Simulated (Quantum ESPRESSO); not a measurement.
# Band structure of BaS

BaS, cubic, space group Fm3̄m (No. 225), with a = 6.388 Å. The bands below were computed with PBE in Quantum ESPRESSO (a plane-wave cutoff of 544 eV). Dots are the computed points. Zero is the top of the valence band.

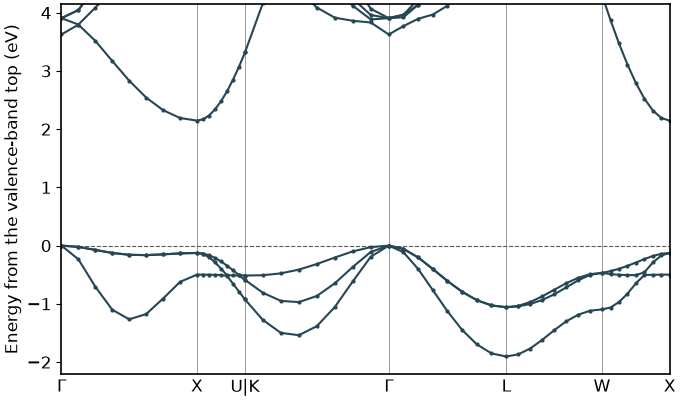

## Exercises

1. Where on the path does the valence band peak?
2. Where is the bottom of the conduction band?
3. Is the gap on this path direct, and how large is it?

## Answers

1. At Γ.
2. At X.
3. Indirect, 2.15 eV; the smallest vertical gap is 2.27 eV.

Gaps from PBE tend to fall short of measured ones, often by a third or more. The run leaves out spin–orbit coupling, which splits some of these bands by up to a few tenths of an eV.

Wall times in the study that this comes from, which may hold more runs than are used here (Quantum ESPRESSO's pw.x, PBE, BaS, 2 atoms, cutoff 40 Ry), all on 4 MPI ranks of Arm Neoverse V1, shared host:

| run | k-mesh | wall time |
| --- | --- | --- |
| SCF | 6×6×6 | 3 s |
| bands at fixed density | – | 2.8 s |

Each time is that of one step. Some steps read the files of earlier runs, which need not all be listed here.

[This study's Quantum ESPRESSO runs used version 7.5.]
